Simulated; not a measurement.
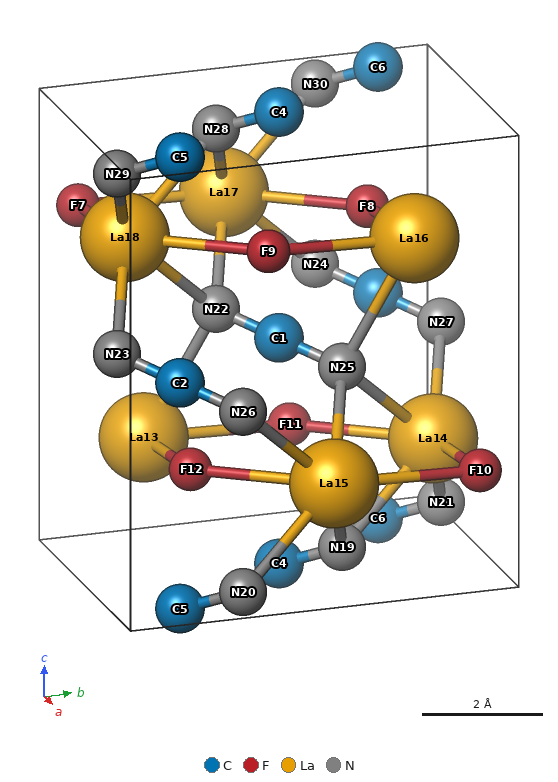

*The starting structure (ball-and-stick view of the cell of the calculation, seen slightly off an axis; atoms are numbered from 1 in the order of the input). An atom can appear more than once, as a periodic image.*

Geometry relaxation of LaCN2F (charge +1) (part 1 of 4)

LaCN2F (defect cell, 30 atoms in the cell, total charge +1), computed with DFT PBE+U, scalar-relativistic, plane waves, PAW, Ueff = 5.5 eV on F p, spin-polarised.

The structure derives from a Materials Project entry. It belongs to a series of runs on one base structure; here: charge +1, started evenly, atoms relaxed within the symmetry. Figures and captions count atoms from 1; the log counts them from 0 in places.

**Input**
```yaml
crystal:
  lattice:
    - [-5.9176774383, -4.4418628447, 0.0]
    - [5.9176774383, -4.4418628447, 0.0]
    - [0.0, 0.0, 7.7553651375]
  atoms:
    - { symbol: C, position: [0.5, 0.5, 0.5] }
    - { symbol: C, position: [0.8333333333, 0.1666666667, 0.5] }
    - { symbol: C, position: [0.1666666667, 0.8333333333, 0.5] }
    - { symbol: C, position: [0.5, 0.5, 0.0] }
    - { symbol: C, position: [0.8333333333, 0.1666666667, 0.0] }
    - { symbol: C, position: [0.1666666667, 0.8333333333, 0.0] }
    - { symbol: F, position: [0.0812627219, 0.0812627219, 0.75], spin: 0.167 }
    - { symbol: F, position: [0.4145960552, 0.7479293885, 0.75], spin: 0.167 }
    - { symbol: F, position: [0.7479293885, 0.4145960552, 0.75], spin: 0.167 }
    - { symbol: F, position: [0.9187372781, 0.9187372781, 0.25], spin: 0.167 }
    - { symbol: F, position: [0.2520706115, 0.5854039448, 0.25], spin: 0.167 }
    - { symbol: F, position: [0.5854039448, 0.2520706115, 0.25], spin: 0.167 }
    - { symbol: La, position: [0.2180155735, 0.2180155735, 0.25] }
    - { symbol: La, position: [0.5513489068, 0.8846822401, 0.25] }
    - { symbol: La, position: [0.8846822401, 0.5513489068, 0.25] }
    - { symbol: La, position: [0.7819844265, 0.7819844265, 0.75] }
    - { symbol: La, position: [0.1153177599, 0.4486510932, 0.75] }
    - { symbol: La, position: [0.4486510932, 0.1153177599, 0.75] }
    - { symbol: "N", position: [0.6313392857, 0.6313392857, 0.0503811373] }
    - { symbol: "N", position: [0.9646726191, 0.2980059524, 0.0503811373] }
    - { symbol: "N", position: [0.2980059524, 0.9646726191, 0.0503811373] }
    - { symbol: "N", position: [0.3686607143, 0.3686607143, 0.5503811373] }
    - { symbol: "N", position: [0.7019940476, 0.0353273809, 0.5503811373] }
    - { symbol: "N", position: [0.0353273809, 0.7019940476, 0.5503811373] }
    - { symbol: "N", position: [0.6313392857, 0.6313392857, 0.4496188627] }
    - { symbol: "N", position: [0.9646726191, 0.2980059524, 0.4496188627] }
    - { symbol: "N", position: [0.2980059524, 0.9646726191, 0.4496188627] }
    - { symbol: "N", position: [0.3686607143, 0.3686607143, 0.9496188627] }
    - { symbol: "N", position: [0.7019940476, 0.0353273809, 0.9496188627] }
    - { symbol: "N", position: [0.0353273809, 0.7019940476, 0.9496188627] }
  host:
    lattice:
      - [1.9725591461, -4.4418628447, 0.0]
      - [1.9725591461, 4.4418628447, 0.0]
      - [0.0, 0.0, 7.7553651375]
    atoms:
      - { symbol: C, position: [0.5, 0.5, 0.5] }
      - { symbol: C, position: [0.5, 0.5, 0.0] }
      - { symbol: F, position: [0.0812627219, 0.9187372781, 0.75] }
      - { symbol: F, position: [0.9187372781, 0.0812627219, 0.25] }
      - { symbol: La, position: [0.2180155735, 0.7819844265, 0.25] }
      - { symbol: La, position: [0.7819844265, 0.2180155735, 0.75] }
      - { symbol: "N", position: [0.6313392857, 0.3686607143, 0.0503811373] }
      - { symbol: "N", position: [0.3686607143, 0.6313392857, 0.5503811373] }
      - { symbol: "N", position: [0.6313392857, 0.3686607143, 0.4496188627] }
      - { symbol: "N", position: [0.3686607143, 0.6313392857, 0.9496188627] }
total_charge: 1
basis:
  ecutwfc: 420
  xc_grid: 2
kpoints:
  mp_grid: { grid: [2, 2, 2], shift: [0.0, 0.0, 0.0] }
hamiltonian:
  xc: pbe
  hubbard: { sites: [{ species: F, l: p, u_eff: 5.5 }] }
scf:
  occupations: { method: gaussian, width: 0.02 }
  lower_state_search: "off"
output:
  forces: true
  stress: false
  eigenvalues: true
  populations: true
  charged_corrections:
    defect_position: [0.08126272, 0.08126272, 0.75]
    epsilon: [[16.559, 0.0, 0.0], [0.0, 32.1338, 0.0], [0.0, 0.0, 13.2133]]
  write_density: true
  write_potential: true
  elf: true
  volumetric_format: npy
magnetization:
  spin_polarized: true
relax:
  adjacent_minimum: "off"
  f_tol: 0.03
  max_steps: 20
```

Machine: 8 threads of Intel Xeon (Granite Rapids), 32 GiB of memory available, shared host.

Launched with:
```bash
dft run input.yaml --threads 8 --pin off --max-ram 14336MiB --backend cpu --events-out ev --progress --plain --runs-dir out
```

**What the program printed**
```
C: projections on atomic orbitals take those of the free atom [He] 2s2 2p2, of charge +0.00 (hamiltonian.pseudopotentials.projection_atoms); the dataset's partial waves leave at most 3.7e-9 of an orbital's norm unspanned inside its sphere
F: projections on atomic orbitals take those of the free atom [He] 2s2 2p5, of charge +0.00 (hamiltonian.pseudopotentials.projection_atoms); the dataset's partial waves leave at most 1.6e-8 of an orbital's norm unspanned inside its sphere
La: projections on atomic orbitals take those of the free atom [Kr 4d10] 4f0 5s2 5p6 5d1 6s2, of charge +0.00 (hamiltonian.pseudopotentials.projection_atoms); the dataset's partial waves leave at most 1.9e-5 of an orbital's norm unspanned inside its sphere
N: projections on atomic orbitals take those of the free atom [He] 2s2 2p3, of charge +0.00 (hamiltonian.pseudopotentials.projection_atoms); the dataset's partial waves leave at most 9.3e-9 of an orbital's norm unspanned inside its sphere
Engine: dft, x86_64-unknown-linux-gnu
Pseudopotentials: kind: paw
Pseudopotential: C, paw, valence charge 4, recommended cutoff 420 eV (normal), C.paw
Pseudopotential: F, paw, valence charge 7, recommended cutoff 420 eV (normal), F.paw
Pseudopotential: La, paw, valence charge 11, recommended cutoff 420 eV (normal), La.paw
Pseudopotential: N, paw, valence charge 5, recommended cutoff 420 eV (normal), N.paw
Functional definition: PBE
  parameter kappa = 0.804
  parameter beta = 0.06672455060314922
  exchange = pbe_x(kappa = kappa, mu = beta*pi^2/3)
  correlation = pbe_c(beta = beta)
Crystal: 30 atoms, lattice volume = 407.707 Å³
Basis set: ecut = 420 eV, 7977 PW (Γ), exchange–correlation on 100×100×108 points (8 copies of the dense FFT grid, shifted against one another)
Bands: 127, of which v1, the nominal top of the filled ones, is band 96 counted from 1 (95 counted from 0)
Symmetry: 24 space group operations
Space group: Cmcm (ITA 63), of the structure as read, at distance tolerance 7.4e-5 Å
Magnetic group: BNS 63.457 (UNI 555), of the structure as read, at distance tolerance 7.4e-5 Å
k-points: 6 of 8
Non-local potential: C, projectors of the file, l = 0: 2, l = 1: 2, l = 2: 1
Non-local potential: F, projectors of the file, l = 0: 2, l = 1: 2, l = 2: 1
Non-local potential: La, projectors of the file, l = 0: 3, l = 1: 2, l = 2: 2, l = 3: 3
Non-local potential: N, projectors of the file, l = 0: 2, l = 1: 2, l = 2: 1
PAW form: soft (Blöchl's): semilocal exchange-correlation on the pseudo side does not see the compensation charge
PAW one-centre angular grid: C, 110 points (default); XC on 64 Gauss nodes
PAW one-centre angular grid: F, 110 points (default); XC on 64 Gauss nodes
PAW one-centre angular grid: La, 590 points (default); XC on 64 Gauss nodes
PAW one-centre angular grid: N, 110 points (default); XC on 64 Gauss nodes
Initial density: superposition of atomic densities (chi_scale 0.1, normalization cell, long waves kept (reshape's long-wave potential 0.01 eV rms))
Starting moments: Σ|m| = 1.002 μB on 6 of 30 sites
Initial wavefunctions: pseudopotential atomic-orbital guess
Functional: x = pbe(κ = 0.804, μ = 0.2195149727645171), c = pbe(β = 0.06672455060314922)
SCF iter   1: F=—  HF=-48544.235166 eV  |F-HF|=—  |Δ(HF+E_count)|=         —  Δρ=1.27e-1 (↑1.15e-1 ↓1.27e-1)  dr2=2.79e2  dr2_m=3.61e-1  M=1.000 μB ∫|m|=2.823 μB  β_m=1.00  ethr=3.10e-3  ⟨swp⟩=5.2  Hψ=5928  notcnv=0
preconditioner: auto → Resta (q_TF=auto, 2.404 Å⁻¹)  ε∞=6.1  [insulator: Δε(μ)=0.065 eV  Ē_g=10.896 eV  σ=0.020 eV  W_gap=0.98  n_scr=102 (ndim 8)  ℏωp=24.6 eV  f_vac=0.000  D(μ)=1.47/eV (n_scr^D=0)  ε∞_Penn≈6.1]
spin=Collinear: Resta preconditioning applied to the charge; magnetization (m = ρ↑ − ρ↓) channel mixes plain (no charge-response kernel on spin).
SCF iter   2: F=—  HF=-48503.332976 eV  |F-HF|=—  |Δ(HF+E_count)|=    4.09e1  Δρ=4.06e-2 (↑3.25e-2 ↓4.06e-2)  dr2=2.06e1  dr2_m=6.38e-1  M=0.001 μB ∫|m|=0.481 μB  β_m=0.30  ethr=3.10e-3  ⟨swp⟩=4.0  Hψ=3559  notcnv=0  defer=269
SCF iter   3: F=—  HF=-48501.014115 eV  |F-HF|=—  |Δ(HF+E_count)|=    2.32e0  Δρ=2.58e-2 (↑2.14e-2 ↓2.58e-2)  dr2=8.47e0  dr2_m=3.58e-1  M=0.000 μB ∫|m|=0.364 μB  β_m=0.30  ethr=3.10e-3  ⟨swp⟩=3.2  Hψ=2939  notcnv=0  defer=256
SCF iter   4: F=—  HF=-48499.543890 eV  |F-HF|=—  |Δ(HF+E_count)|=    1.47e0  Δρ=1.35e-2 (↑1.35e-2 ↓1.16e-2)  dr2=2.01e0  dr2_m=2.01e-1  M=0.000 μB ∫|m|=0.282 μB  β_m=0.30  ethr=3.10e-3  ⟨swp⟩=3.8  Hψ=3136  notcnv=0  defer=200
SCF iter   5: F=—  HF=-48499.357515 eV  |F-HF|=—  |Δ(HF+E_count)|=   1.86e-1  Δρ=6.81e-3 (↑6.81e-3 ↓6.79e-3)  dr2=2.80e-1  dr2_m=1.15e-1  M=-0.000 μB ∫|m|=0.203 μB  β_m=0.30  ethr=1.05e-3  ⟨swp⟩=3.5  Hψ=2777  notcnv=0  defer=206
SCF iter   6: F=—  HF=-48499.565885 eV  |F-HF|=—  |Δ(HF+E_count)|=   2.08e-1  Δρ=5.45e-3 (↑4.61e-3 ↓5.45e-3)  dr2=7.31e-2  dr2_m=6.43e-2  M=-0.000 μB ∫|m|=0.150 μB  β_m=0.30  ethr=1.46e-4  ⟨swp⟩=3.5  Hψ=2515  notcnv=0  defer=212
Mixer restart at iter 6: flushing history
spin-set hold released at iteration 6 (site moments contracting): the magnetisation degrees of freedom join the quasi-Newton model from the next iteration; the mixer history was flushed
SCF iter   7: F=—  HF=-48499.673826 eV  |F-HF|=—  |Δ(HF+E_count)|=   1.08e-1  Δρ=4.01e-3 (↑3.37e-3 ↓4.01e-3)  dr2=3.76e-2  dr2_m=3.55e-2  M=-0.000 μB ∫|m|=0.116 μB  β_m=0.65  ethr=3.82e-5  ⟨swp⟩=2.2  Hψ=2010  notcnv=0  defer=216
SCF iter   8: F=—  HF=-48499.800041 eV  |F-HF|=—  |Δ(HF+E_count)|=   1.26e-1  Δρ=7.42e-4 (↑7.42e-4 ↓6.81e-4)  dr2=6.44e-3  dr2_m=4.52e-4  M=-0.000 μB ∫|m|=0.019 μB  β_m=0.60  ethr=1.97e-5  ⟨swp⟩=2.5  Hψ=2558  notcnv=0  defer=216
SCF iter   9: F=—  HF=-48499.801213 eV  |F-HF|=—  |Δ(HF+E_count)|=   1.17e-3  Δρ=2.70e-4 (↑2.70e-4 ↓2.28e-4)  dr2=8.84e-4  dr2_m=8.28e-5  M=-0.000 μB ∫|m|=0.011 μB  β_m=0.80  ethr=3.37e-6  ⟨swp⟩=2.0  Hψ=2469  notcnv=0  defer=216
SCF iter  10: F=—  HF=-48499.802755 eV  |F-HF|=—  |Δ(HF+E_count)|=   1.54e-3  Δρ=6.88e-5 (↑6.88e-5 ↓6.51e-5)  dr2=8.27e-5  dr2_m=2.21e-7  M=0.000 μB ∫|m|=0.000 μB  β_m=0.89  ethr=4.63e-7  ⟨swp⟩=2.0  Hψ=2384  notcnv=0  defer=216
iter 11 did not close the SCF: its close was put off for a magnetic moment that had not settled (scf_convergence_deferred on its scf_iter line)
SCF iter  11: F=-48499.802828 eV  HF=-48499.802828 eV  |F-HF|=2.51e-7  |Δ(HF+E_count)|=   7.31e-5  Δρ=4.20e-5 (↑4.20e-5 ↓2.19e-5)  dr2=1.01e-5  dr2_m=5.08e-7  M=0.000 μB ∫|m|=0.001 μB  β_m=0.94  ethr=1.18e-8  ⟨swp⟩=20.0  Hψ=17048  notcnv=0
iter 12 did not close the SCF: its close was put off for a magnetic moment that had not settled (scf_convergence_deferred on its scf_iter line)
SCF iter  12: F=-48499.802828 eV  HF=-48499.802832 eV  |F-HF|=3.83e-6  |Δ(HF+E_count)|=   4.29e-6  Δρ=2.73e-5 (↑1.59e-5 ↓2.73e-5)  dr2=5.23e-6  dr2_m=1.28e-7  M=0.000 μB ∫|m|=0.000 μB  β_m=0.82  ethr=5.30e-9  ⟨swp⟩=8.8  Hψ=11267  notcnv=0
SCF iter  13: F=-48499.802831 eV  HF=-48499.802831 eV  |F-HF|=6.91e-10  |Δ(HF+E_count)|=   7.96e-7  Δρ=3.89e-6 (↑2.05e-6 ↓3.89e-6)  dr2=1.36e-7  dr2_m=1.34e-8  M=0.000 μB ∫|m|=0.000 μB  ethr=2.74e-9  ⟨swp⟩=7.5  Hψ=10296  notcnv=0
WARN: the starting moments were not kept: the SCF closed with an absolute magnetisation of 1.2e-4 μB, where they sum to 1.002 μB in size (6 sites). That is at most 0.1 of that sum. Measured as dr2_m measures the in/out step, that magnetisation stands 1.8e-9 eV from none, at or under the dr2_threshold of 2.3e-5 eV: it is no larger than a step whose dr2_m would equal this threshold. The system may hold no moment; this SCF shows only that its start led to no more than that. To try another start: raise the starting moments (crystal.atoms[].spin, magnetization.per_species, magnetization.initial_magnetization, or on a non-collinear deck that types none of these the spinor_matrix: blocks that start its atoms; where the total moment is fixed, keep their sum and leave initial_magnetization as it is; typed ones take the place of any that the run laid by itself, positive ones on a crystal's lanthanoids without a Hubbard term where scf.initial_density.shell_occupations: [] is typed) or, if the notice of its spin-set hold's release reads "site moments contracting" or "site moments show no strong build", lengthen the hold (scf.mixing.spin_hold: { on: { confirm: 4 } }). Each may lead to a state that holds a moment. A second SCF, from the converged charge density, with the starting moments and any scf.initial_density.shell_occupations laid on it anew, would have followed, and was not run: the deck does not ask for one (magnetization.retry_lost_moments is false, the default). To let it run, set magnetization.retry_lost_moments: true and run the deck again, where that key's refused combinations let it; where memory then withholds it, that run's warning says so.
SCF 1 converged in 13 iterations: F = -48499.802831 eV  dr2 = 1.36e-7
  greatest PAW one-centre occupation: 0.973 electrons in one spin orbital (limit 2), on the La atom at site 17 (counted from 0), in its partial waves of l = 0
relax step   1: F+E_penalty+E_count = -48499.80283125 eV  Δ(F+E_penalty+E_count) = +0.000e0 eV  max|allowed force component| = 9.771e-2 eV/Å  Δτ_max = 0.0000 Å  (13 SCF iters, dr2 threshold 2.25e-5 eV, accepted)
Initial density: handed on by an earlier stage of this run
Starting moments: Σ|m| = 1.002 μB on 6 of 30 sites; this step starts from the density that it was given
Initial wavefunctions: those handed on with the density
iter 1 solved again at ethr=8.59e-5 eV; its pass at ethr=3.10e-3 eV (dr2=1.64e-1 eV) is discarded
SCF iter   1: F=—  HF=-48499.859909 eV  |F-HF|=—  |Δ(HF+E_count)|=         —  Δρ=3.71e-3 (↑3.71e-3 ↓3.55e-3)  dr2=1.66e-1  dr2_m=3.55e-4  M=0.000 μB ∫|m|=0.004 μB  β_m=0.30  ethr=8.59e-5  ⟨swp⟩=2.2  Hψ=5210  notcnv=0  defer=231
preconditioner: auto → Kerker (q_TF=auto, 2.404 Å⁻¹)  [metal: Δε(μ)=0.000 eV  Ē_g=12.419 eV  σ=0.020 eV  W_gap=0.00  n_scr=102 (ndim 8)  ℏωp=24.6 eV  f_vac=0.019  D(μ)=14.10/eV (n_scr^D=104)]
spin=Collinear: Kerker preconditioning applied to the charge; magnetization (m = ρ↑ − ρ↓) channel mixes plain (no charge-response kernel on spin).
SCF iter   2: F=—  HF=-48499.831229 eV  |F-HF|=—  |Δ(HF+E_count)|=   2.87e-2  Δρ=2.70e-3 (↑2.70e-3 ↓2.59e-3)  dr2=9.54e-2  dr2_m=1.86e-4  M=0.000 μB ∫|m|=0.003 μB  β_m=0.65  ethr=8.59e-5  ⟨swp⟩=1.3  Hψ=1290  notcnv=0  defer=231
SCF iter   3: F=—  HF=-48499.796110 eV  |F-HF|=—  |Δ(HF+E_count)|=   3.51e-2  Δρ=4.53e-4 (↑4.53e-4 ↓4.51e-4)  dr2=2.47e-3  dr2_m=8.16e-8  M=0.000 μB ∫|m|=0.000 μB  β_m=0.82  ethr=5.00e-5  ⟨swp⟩=2.8  Hψ=2496  notcnv=0  defer=240
SCF iter   4: F=—  HF=-48499.796150 eV  |F-HF|=—  |Δ(HF+E_count)|=   4.02e-5  Δρ=1.43e-4 (↑1.43e-4 ↓1.42e-4)  dr2=6.42e-4  dr2_m=1.82e-9  M=0.000 μB ∫|m|=0.000 μB  β_m=0.91  ethr=1.29e-6  ⟨swp⟩=3.0  Hψ=2422  notcnv=0  defer=240
SCF iter   5: F=—  HF=-48499.796041 eV  |F-HF|=—  |Δ(HF+E_count)|=   1.09e-4  Δρ=7.51e-5 (↑7.51e-5 ↓7.50e-5)  dr2=1.01e-4  dr2_m=1.79e-8  M=0.000 μB ∫|m|=0.000 μB  β_m=0.87  ethr=3.36e-7  ⟨swp⟩=2.0  Hψ=2284  notcnv=0  defer=240
SCF iter   6: F=—  HF=-48499.796036 eV  |F-HF|=—  |Δ(HF+E_count)|=   5.67e-6  Δρ=2.98e-5 (↑2.97e-5 ↓2.98e-5)  dr2=2.08e-5  dr2_m=3.46e-9  M=0.000 μB ∫|m|=0.000 μB  β_m=0.94  ethr=5.27e-8  ⟨swp⟩=2.0  Hψ=2310  notcnv=0  defer=240
SCF iter   7: F=—  HF=-48499.796588 eV  |F-HF|=—  |Δ(HF+E_count)|=   5.52e-4  Δρ=7.97e-6 (↑7.96e-6 ↓7.97e-6)  dr2=2.05e-6  dr2_m=1.12e-10  M=0.000 μB ∫|m|=0.000 μB  β_m=0.97  ethr=1.09e-8  ⟨swp⟩=2.0  Hψ=2000  notcnv=0  defer=240
SCF iter   8: F=—  HF=-48499.796589 eV  |F-HF|=—  |Δ(HF+E_count)|=   1.24e-6  Δρ=2.47e-6 (↑2.47e-6 ↓2.47e-6)  dr2=1.46e-7  dr2_m=1.47e-11  M=0.000 μB ∫|m|=0.000 μB  β_m=0.98  ethr=1.07e-9  ⟨swp⟩=2.0  Hψ=2314  notcnv=0  defer=240
iter 9 did not close the SCF: its close was put off until two iterations running show no level that it waits for move by more than its bar (scf_convergence_deferred on its scf_iter line)
SCF iter   9: F=-48499.796589 eV  HF=-48499.796589 eV  |F-HF|=6.44e-9  |Δ(HF+E_count)|=   8.43e-8  Δρ=1.62e-6 (↑1.62e-6 ↓1.62e-6)  dr2=2.98e-8  dr2_m=1.96e-11  M=0.000 μB ∫|m|=0.000 μB  β_m=0.94  ethr=5.24e-11  ⟨swp⟩=16.3  Hψ=12039  notcnv=0
iter 10 did not close the SCF: its close was put off until two iterations running show no level that it waits for move by more than its bar (scf_convergence_deferred on its scf_iter line)
SCF iter  10: F=-48499.796589 eV  HF=-48499.796589 eV  |F-HF|=1.90e-9  |Δ(HF+E_count)|=   4.50e-9  Δρ=7.18e-7 (↑7.18e-7 ↓7.06e-7)  dr2=5.80e-9  dr2_m=2.37e-11  M=0.000 μB ∫|m|=0.000 μB  β_m=0.87  ethr=1.56e-11  ⟨swp⟩=5.8  Hψ=8503  notcnv=0
SCF iter  11: F=-48499.796589 eV  HF=-48499.796589 eV  |F-HF|=2.98e-10  |Δ(HF+E_count)|=  5.82e-10  Δρ=1.71e-7 (↑1.71e-7 ↓1.50e-7)  dr2=4.22e-10  dr2_m=2.81e-11  M=0.000 μB ∫|m|=0.000 μB  ethr=3.04e-12  ⟨swp⟩=5.0  Hψ=7986  notcnv=0
the starting moments were not kept: the SCF closed with an absolute magnetisation of 2.1e-4 μB, where they sum to 1.002 μB in size (6 sites). That is at most 0.1 of that sum. Measured as dr2_m measures the in/out step, that magnetisation stands 2.7e-9 eV from none, at or under the dr2_threshold of 1.0e-7 eV: it is no larger than a step whose dr2_m would equal this threshold.
SCF 2 converged in 11 iterations: F = -48499.796589 eV  dr2 = 4.22e-10
relax step   2: F+E_penalty+E_count = -48499.79658915 eV  Δ(F+E_penalty+E_count) = +6.242e-3 eV  max|allowed force component| = 1.247e-1 eV/Å  Δτ_max = 0.0499 Å  (11 SCF iters, rejected (line search))
```

Time and hardware: the PBE+U relaxation behind this (30 atoms in its input) took 26 s on 8 threads of Intel Xeon 6975P-C (Granite Rapids). The machine was shared with other jobs. The program was a development build.
